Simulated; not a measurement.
# Au: vibrational heat capacity

Au, hexagonal, space group P6₃/mmc (No. 194), with a = 2.863 Å and c = 4.798 Å. The phonons behind the curve were computed with PBEsol from force constants that density-functional perturbation theory gave on 6 × 6 × 2 wavevectors, at the computed lattice constants.

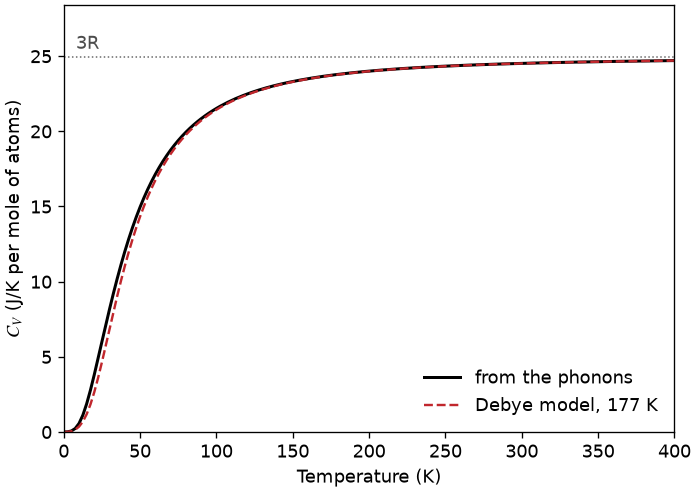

At 300 K the heat capacity is 24.5 J/K per mole of atoms, 98 % of the classical 3R = 24.9. It passes half of the classical value at 41 K. The highest phonon frequency is 151 cm⁻¹, which corresponds to 217 K: far below that temperature the stiffest modes are hardly excited. The dashed line is a Debye model with 177 K, taken from the second moment of the spectrum. It departs most near 28 K, where it is 1.4 J/K lower than the sum over the computed modes. All of this is harmonic, at constant volume.

Au normally takes another structure (Fm3̄m).

The underlying crystal structure is not the ambient form of Au, or its cell was measured under non-ambient conditions.

Measured cost: 11 min on 4 threads of Arm Neoverse V1, shared host (DFPT phonons, PBEsol, Au, 2 atoms, k-mesh 18×18×10, cutoff 420 eV, q-mesh 6×6×2).
